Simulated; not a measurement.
## Run report: CrB4, single-point calculation

- system: CrB4 (Immm, 5 atoms in the cell)
- method: DFT, PBE, plane waves, PAW, Ueff = 1 eV on Cr d, spin-polarised

The structure derives from an entry of the Crystallography Open Database.

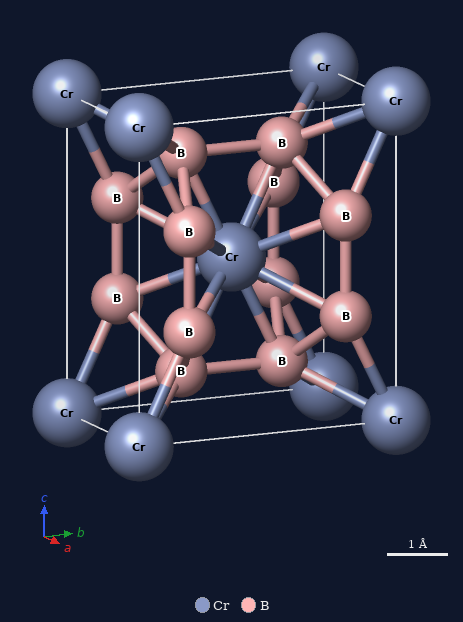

Fig. 1: The input geometry (ball-and-stick view of the cell 2 times as large as that of the calculation, set on its symmetry axes, seen slightly off an axis). An atom can appear more than once, as a periodic image. Near neighbours in the periodic cell (some may lie outside the picture): Cr has 12 B at 2.10 to 2.21 Å; B has 4 B at 1.73 to 1.86 Å and 3 Cr at 2.10 to 2.21 Å.

### Input
```yaml
crystal:
  lattice:
    - [-1.429720104638, 2.380395751848, 2.747274975709]
    - [1.429720104638, -2.380395751848, 2.747274975709]
    - [1.429720104638, 2.380395751848, -2.747274975709]
  atoms:
    - { symbol: Cr, position: [-3.162321976009e-20, -3.162321976009e-20, 3.082400150922e-37], spin: 2.0 }
    - { symbol: B, position: [0.8533850911527, 0.657769301761, 0.1956157893917] }
    - { symbol: B, position: [0.1466149088473, 0.342230698239, 0.8043842106083] }
    - { symbol: B, position: [0.5378464876307, 0.342230698239, 0.1956157893917] }
    - { symbol: B, position: [0.4621535123693, 0.657769301761, 0.8043842106083] }
basis:
  ecutwfc: 420
  ecutrho_ratio: 4
  precision: f64
kpoints:
  mp_grid: { grid: [10, 10, 10] }
hamiltonian:
  xc: pbe
  hubbard: { sites: [{ species: Cr, l: d, u_eff: 1.0 }], double_counting: fll }
scf:
  occupations: { method: gaussian, width: 0.05 }
  eigensolver: { kind: davidson }
output:
  forces: true
  stress: true
magnetization:
  spin_polarized: true
```

Launched with:
```bash
dft run input.yaml --threads 4 --pin off --max-ram 8192MiB --backend cpu --events-out ev --progress --plain --runs-dir out
```

### The program's output
```
Cr: projections on atomic orbitals take those of the free atom [Ne] 3s2 3p6 3d5 4s1, of charge +0.00 (hamiltonian.pseudopotentials.projection_atoms); the dataset's partial waves leave at most 7.0e-7 of an orbital's norm unspanned inside its sphere
B: projections on atomic orbitals take those of the free atom [He] 2s2 2p1, of charge +0.00 (hamiltonian.pseudopotentials.projection_atoms); the dataset's partial waves leave at most 3.0e-9 of an orbital's norm unspanned inside its sphere
Engine: dft, aarch64-unknown-linux-gnu
Pseudopotentials: kind: paw
Pseudopotential: Cr, paw, valence charge 14, recommended cutoff 420 eV (normal), Cr.paw
Pseudopotential: B, paw, valence charge 3, recommended cutoff 420 eV (normal), B.paw
Functional definition: PBE
  parameter kappa = 0.804
  parameter beta = 0.06672455060314922
  exchange = pbe_x(kappa = kappa, mu = beta*pi^2/3)
  correlation = pbe_c(beta = beta)
davidson cushion auto → off  (block headroom 5 ≥ Hubbard manifold empty extent 3; pin scf.eigensolver.cushion to override)
Crystal: 5 atoms, lattice volume = 37.399 Å³
Basis set: ecut = 420 eV, 743 PW (Γ), exchange–correlation on 54×54×54 points (8 copies of the dense FFT grid, shifted against one another)
Bands: 19, of which v1, the nominal top of the filled ones, is band 13 counted from 1 (12 counted from 0)
Symmetry: 8 space group operations
Space group: Immm (ITA 71), of the structure as read, at distance tolerance 3.3e-5 Å
Magnetic group: BNS 71.533 (UNI 631), of the structure as read, at distance tolerance 3.3e-5 Å
k-points: 171 of 1000
Non-local potential: Cr, projectors of the file, l = 0: 3, l = 1: 2, l = 2: 3, l = 3: 1
Non-local potential: B, projectors of the file, l = 0: 2, l = 1: 2, l = 2: 1
PAW form: soft (Blöchl's): semilocal exchange-correlation on the pseudo side does not see the compensation charge
PAW one-centre angular grid: Cr, 590 points (default); XC on 64 Gauss nodes
PAW one-centre angular grid: B, 110 points (default); XC on 64 Gauss nodes
Initial density: superposition of atomic densities (chi_scale 0.1, normalization cell)
Starting moments: Σ|m| = 2 μB on 1 of 5 sites
Initial wavefunctions: pseudopotential atomic-orbital guess
Functional: x = pbe(κ = 0.804, μ = 0.2195149727645171), c = pbe(β = 0.06672455060314922)
SCF iter   1: F=—  HF=-4007.973785 eV  |F-HF|=—  |Δ(HF+E_count)|=         —  Δρ=2.28e-1 (↑2.28e-1 ↓8.36e-2)  dr2=4.25e1  dr2_m=2.43e0  M=0.460 μB ∫|m|=0.730 μB  β_m=0.30  ethr=1.00e-1  ⟨swp⟩=3.8  Hψ=20843  notcnv=0
preconditioner: auto → Kerker (q_TF=auto, 2.568 Å⁻¹)  [metal: Δε(μ)=0.002 eV  Ē_g=10.859 eV  σ=0.050 eV  W_gap=0.03  n_scr=14 (ndim 8)  ℏωp=25.8 eV  f_vac=0.000  D(μ)=0.88/eV (n_scr^D=4)]
spin=Collinear: Kerker preconditioning applied to the charge; magnetization (m = ρ↑ − ρ↓) channel mixes plain (no charge-response kernel on spin).
iter 2 solved again at ethr=5.69e-3 eV; its pass at ethr=1.00e-1 eV (dr2=1.48e0 eV) is discarded
SCF iter   2: F=—  HF=-4001.795843 eV  |F-HF|=—  |Δ(HF+E_count)|=    6.18e0  Δρ=5.99e-2 (↑5.99e-2 ↓5.19e-2)  dr2=1.43e0  dr2_m=7.43e-1  M=0.422 μB ∫|m|=1.020 μB  β_m=0.30  ethr=5.69e-3  ⟨swp⟩=3.7  Hψ=30302  notcnv=0  defer=124
SCF iter   3: F=—  HF=-4001.621258 eV  |F-HF|=—  |Δ(HF+E_count)|=   1.75e-1  Δρ=4.89e-2 (↑3.78e-2 ↓4.89e-2)  dr2=5.22e-1  dr2_m=4.90e-1  M=0.333 μB ∫|m|=0.910 μB  β_m=0.30  ethr=5.48e-3  ⟨swp⟩=2.4  Hψ=13176  notcnv=0  defer=62
SCF iter   4: F=—  HF=-4001.582794 eV  |F-HF|=—  |Δ(HF+E_count)|=   3.85e-2  Δρ=4.22e-2 (↑4.22e-2 ↓2.52e-2)  dr2=1.01e-1  dr2_m=3.77e-1  M=0.252 μB ∫|m|=0.771 μB  β_m=0.30  ethr=2.01e-3  ⟨swp⟩=3.5  Hψ=18987  notcnv=0  defer=56
SCF iter   5: F=—  HF=-4001.624878 eV  |F-HF|=—  |Δ(HF+E_count)|=   4.21e-2  Δρ=4.03e-2 (↑1.64e-2 ↓4.03e-2)  dr2=4.00e-1  dr2_m=2.62e-1  M=0.176 μB ∫|m|=0.673 μB  β_m=0.30  ethr=3.90e-4  ⟨swp⟩=4.7  Hψ=20290  notcnv=0  defer=42
SCF iter   6: F=—  HF=-4001.655995 eV  |F-HF|=—  |Δ(HF+E_count)|=   3.11e-2  Δρ=3.74e-2 (↑3.74e-2 ↓9.97e-3)  dr2=3.77e-1  dr2_m=1.80e-1  M=0.160 μB ∫|m|=0.587 μB  β_m=0.30  ethr=3.90e-4  ⟨swp⟩=4.7  Hψ=19438  notcnv=0  defer=21
SCF iter   7: F=—  HF=-4001.647768 eV  |F-HF|=—  |Δ(HF+E_count)|=   8.23e-3  Δρ=2.08e-2 (↑1.81e-2 ↓2.08e-2)  dr2=3.87e-3  dr2_m=1.29e-1  M=0.107 μB ∫|m|=0.510 μB  β_m=0.30  ethr=3.90e-4  ⟨swp⟩=4.1  Hψ=16871  notcnv=0  defer=12
SCF iter   8: F=—  HF=-4001.668304 eV  |F-HF|=—  |Δ(HF+E_count)|=   2.05e-2  Δρ=1.76e-2 (↑1.50e-2 ↓1.76e-2)  dr2=3.31e-3  dr2_m=9.11e-2  M=0.081 μB ∫|m|=0.443 μB  β_m=0.30  ethr=1.49e-5  ⟨swp⟩=2.8  Hψ=12684  notcnv=0  defer=9
Mixer restart at iter 8: flushing history
spin-set hold released at iteration 8 (site moments contracting): the magnetisation degrees of freedom join the quasi-Newton model from the next iteration; the mixer history was flushed
SCF iter   9: F=—  HF=-4001.681254 eV  |F-HF|=—  |Δ(HF+E_count)|=   1.29e-2  Δρ=1.43e-2 (↑1.43e-2 ↓1.29e-2)  dr2=1.01e-3  dr2_m=6.33e-2  M=0.066 μB ∫|m|=0.386 μB  β_m=0.60  ethr=1.27e-5  ⟨swp⟩=3.2  Hψ=14886  notcnv=0  defer=1
SCF iter  10: F=—  HF=-4001.731061 eV  |F-HF|=—  |Δ(HF+E_count)|=   4.98e-2  Δρ=1.52e-2 (↑6.08e-3 ↓1.52e-2)  dr2=1.89e-1  dr2_m=7.32e-3  M=0.030 μB ∫|m|=0.180 μB  β_m=0.48  ethr=3.90e-6  ⟨swp⟩=4.8  Hψ=22835  notcnv=0  defer=4
SCF iter  11: F=—  HF=-4001.712966 eV  |F-HF|=—  |Δ(HF+E_count)|=   1.81e-2  Δρ=1.60e-3 (↑1.29e-3 ↓1.60e-3)  dr2=2.90e-4  dr2_m=6.56e-4  M=0.015 μB ∫|m|=0.079 μB  β_m=0.74  ethr=3.90e-6  ⟨swp⟩=4.9  Hψ=22934  notcnv=0  defer=1
SCF iter  12: F=—  HF=-4001.714210 eV  |F-HF|=—  |Δ(HF+E_count)|=   1.24e-3  Δρ=1.15e-3 (↑5.96e-4 ↓1.15e-3)  dr2=1.93e-4  dr2_m=2.49e-4  M=0.013 μB ∫|m|=0.055 μB  β_m=0.87  ethr=1.12e-6  ⟨swp⟩=3.0  Hψ=14432  notcnv=0
SCF iter  13: F=—  HF=-4001.714736 eV  |F-HF|=—  |Δ(HF+E_count)|=   5.25e-4  Δρ=2.98e-4 (↑2.98e-4 ↓1.52e-4)  dr2=2.77e-5  dr2_m=1.40e-5  M=0.005 μB ∫|m|=0.014 μB  β_m=0.94  ethr=7.41e-7  ⟨swp⟩=3.5  Hψ=14619  notcnv=0
SCF iter  14: F=—  HF=-4001.714785 eV  |F-HF|=—  |Δ(HF+E_count)|=   4.90e-5  Δρ=7.70e-5 (↑7.70e-5 ↓6.92e-5)  dr2=2.26e-7  dr2_m=1.78e-6  M=0.002 μB ∫|m|=0.003 μB  β_m=0.97  ethr=1.07e-7  ⟨swp⟩=3.4  Hψ=14248  notcnv=0
SCF iter  15: F=—  HF=-4001.714791 eV  |F-HF|=—  |Δ(HF+E_count)|=   6.37e-6  Δρ=5.50e-5 (↑5.44e-5 ↓5.50e-5)  dr2=4.56e-6  dr2_m=9.77e-8  M=0.000 μB ∫|m|=0.000 μB  β_m=0.97  ethr=8.68e-10  ⟨swp⟩=4.9  Hψ=18823  notcnv=0
SCF iter  16: F=—  HF=-4001.714791 eV  |F-HF|=—  |Δ(HF+E_count)|=   3.03e-7  Δρ=9.74e-6 (↑9.74e-6 ↓7.93e-6)  dr2=1.21e-7  dr2_m=4.02e-9  M=0.000 μB ∫|m|=0.000 μB  β_m=0.98  ethr=8.68e-10  ⟨swp⟩=4.5  Hψ=16562  notcnv=0
iter 17 did not close the SCF: its close was put off for a magnetic moment that had not settled (scf_convergence_deferred on its scf_iter line)
SCF iter  17: F=-4001.714791 eV  HF=-4001.714791 eV  |F-HF|=2.69e-8  |Δ(HF+E_count)|=   5.93e-9  Δρ=4.56e-6 (↑4.56e-6 ↓3.76e-6)  dr2=2.79e-8  dr2_m=3.37e-10  M=0.000 μB ∫|m|=0.000 μB  β_m=0.99  ethr=4.64e-10  ⟨swp⟩=2.0  Hψ=10974  notcnv=0
iter 18 did not close the SCF: its close was put off for a magnetic moment that had not settled (scf_convergence_deferred on its scf_iter line)
SCF iter  18: F=-4001.714791 eV  HF=-4001.714791 eV  |F-HF|=1.49e-9  |Δ(HF+E_count)|=   2.17e-9  Δρ=1.10e-6 (↑1.10e-6 ↓1.04e-6)  dr2=1.81e-9  dr2_m=3.37e-11  M=-0.000 μB ∫|m|=0.000 μB  β_m=1.00  ethr=1.07e-10  ⟨swp⟩=2.8  Hψ=11384  notcnv=0
SCF iter  19: F=-4001.714791 eV  HF=-4001.714791 eV  |F-HF|=1.24e-10  |Δ(HF+E_count)|=  2.91e-11  Δρ=3.23e-7 (↑2.98e-7 ↓3.23e-7)  dr2=1.55e-10  dr2_m=2.80e-12  M=-0.000 μB ∫|m|=0.000 μB  ethr=6.96e-12  ⟨swp⟩=2.7  Hψ=11356  notcnv=0
SCF 1 converged in 19 iterations: F = -4001.714791 eV  dr2 = 1.55e-10
  Residual-converged pass: ⟨swp⟩=2.0  Hψ=8262  notcnv=0  max |occ|·‖R‖ = 6.7e-6 eV (tolerance 6.7e-6 eV)  dr2=1.64e-10  dr2_m=3.25e-12  dr2_onsite=2.69e-11  max |Δocc| = 4.2e-11
  greatest PAW one-centre occupation: 1.000 electrons in one spin orbital (limit 2), on the Cr atom at site 0 (counted from 0), in its partial waves of l = 0
```

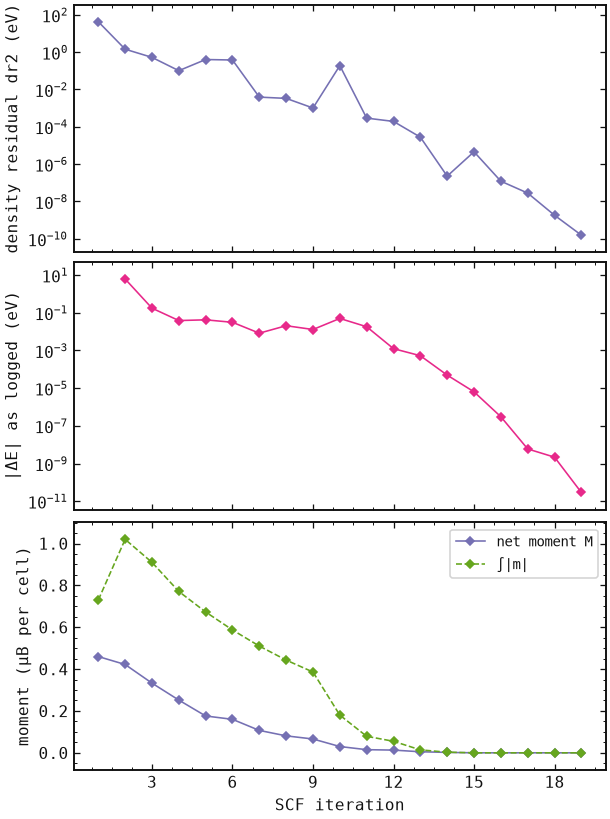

Fig. 2: Convergence of the self-consistent field: density residual dr2, size of the energy change and magnetic moment against the SCF iteration. The residual falls unevenly and jumps up by a factor of two or more 3 times on the way down. The net moment goes from 0.5 to 0.0 μB per cell, and ∫|m| falls to zero.

```
WARN: the starting moments were not kept: the SCF closed with an absolute magnetisation of 3.0e-6 μB, where they sum to 2 μB in size (1 site). That is at most 0.1 of that sum. Measured as dr2_m measures the in/out step, that magnetisation stands 3.4e-12 eV from none, at or under the dr2_threshold of 1.0e-7 eV: it is no larger than a step whose dr2_m would equal this threshold. The system may hold no moment; this SCF shows only that its start led to no more than that. To try another start: raise the starting moments (crystal.atoms[].spin, magnetization.per_species, magnetization.initial_magnetization, or on a non-collinear deck that types none of these the spinor_matrix: blocks that start its atoms; where the total moment is fixed, keep their sum and leave initial_magnetization as it is; typed ones take the place of any that the run laid by itself, positive ones on a crystal's lanthanoids without a Hubbard term where scf.initial_density.shell_occupations: [] is typed) or, if the notice of its spin-set hold's release reads "site moments contracting" or "site moments show no strong build", lengthen the hold (scf.mixing.spin_hold: { on: { confirm: 4 } }). Each may lead to a state that holds a moment. A second SCF, from the converged charge density, with the starting moments and any scf.initial_density.shell_occupations laid on it anew, would have followed, and was not run: the deck does not ask for one (magnetization.retry_lost_moments is false, the default). To let it run, set magnetization.retry_lost_moments: true and run the deck again, where that key's refused combinations let it; where memory then withholds it, that run's warning says so.
SCF converged after 19 iterations
Magnetization: -0.0000 μB (13.0000 up, 13.0000 down)
Absolute magnetization: 0.0000 μB (∫|ρ↑−ρ↓|, with the PAW one-centre terms)
Spin contamination: 0.0000 ħ² per cell (⟨S²⟩ above its minimum at these occupations)
Per-site moments (μB) at R_I (Å): [(-9.402778342634459e-7, 0.8655830194967864), (-6.740582469412236e-8, 0.7151688301940774), (-6.740582469417702e-8, 0.7151688301940773), (-6.740582462947433e-8, 0.7151688301940774), (-6.740582469389452e-8, 0.7151688301940773)]
Free energy (F): -4001.714791 eV
Harris-Foulkes:  -4001.714791 eV  (|F-HF|=1.24e-10)
Internal energy: -4001.714246 eV  (E = F + TS)
E sigma→0 (E₀):  -4001.714519 eV
Entropy (-TS):   -0.000545 eV (-0.109 meV/atom)
Fermi energy:    13.562102 eV
--- Per-component energies (eV) ---
  E_band       = -146.333097
  E_kinetic    = 541.904016
  E_local      = -1802.373615  (includes V_loc(G=0)·N_el)
  E_nonlocal   = 123.641051
  E_hartree    = 787.659295
  E_xc         = -270.777466
  E_vxc        = -334.324822  (∫ρ·V_xc dr)
  E_hubbard    = 1.223442  (on-site DFT+U / exact-exchange correction)
  E_vhub       = -0.169340  (the Hubbard potential's part of the band-sum identity)
  E_paw        = -1509.465697  (= ΣΔE_a)
  E_vpaw       = -250.328682  (= ΣTr[D̂ρ^β])
  E_aug_tail   = 0.000354  (compensation charges beyond the density's cutoff)
  E_ewald      = -1873.525627
  E_smearing   = -0.000545  (= −TS)
  E_closure    = -0.000000  (closes the sum)
  Σ components = -4001.714791   (vs F -4001.714791, Δ=0.00e0)
--- Forces (eV/Å), atoms counted from 1 ---
  atom   1  Cr     0.00000000     0.00000000    -0.00000000
  atom   2  B      0.00000000     0.01093711    -0.02805336
  atom   3  B      0.00000000    -0.01093711     0.02805336
  atom   4  B      0.00000000     0.01093711     0.02805336
  atom   5  B      0.00000000    -0.01093711    -0.02805336
  max |Σ_I F_I| component: 0.00e0 eV/Å
--- Stress (GPa, compression-positive) ---
       -2.131061       0.000000       0.000000
        0.000000      -2.240773       0.000000
        0.000000       0.000000      -1.960425
  P = ⅓ Tr σ = -2.1108 GPa (-21.108 kbar)
Occupation matrices written to [file]
```

### Results in brief

- outcome: converged
- space group (tolerance 0.01 Å): Immm (71)
- electrons treated: 26
- free energy: −4001.7148 eV
- Fermi energy: 13.562 eV
- net moment of the cell: 0.00 μB
- integrated absolute moment: 0.00 μB
- pressure: −2.11 GPa
- largest force (length of the vector): 0.030 eV/Å
- hardware: 4 threads of Arm Neoverse V2, 24 GiB of memory available, shared host
- wall time: 10 s (CPU time 38 s)
- peak memory: 0.53 GiB

Settings chosen away from the usual ones: scf.eigensolver.kind = "davidson", basis.precision = "f64", hamiltonian.hubbard = {"sites": [{"species": "Cr", "l": "d", "u_eff": 1.0}], "double_counting": "fll"}. Warnings of the run: some starting moments were not kept.
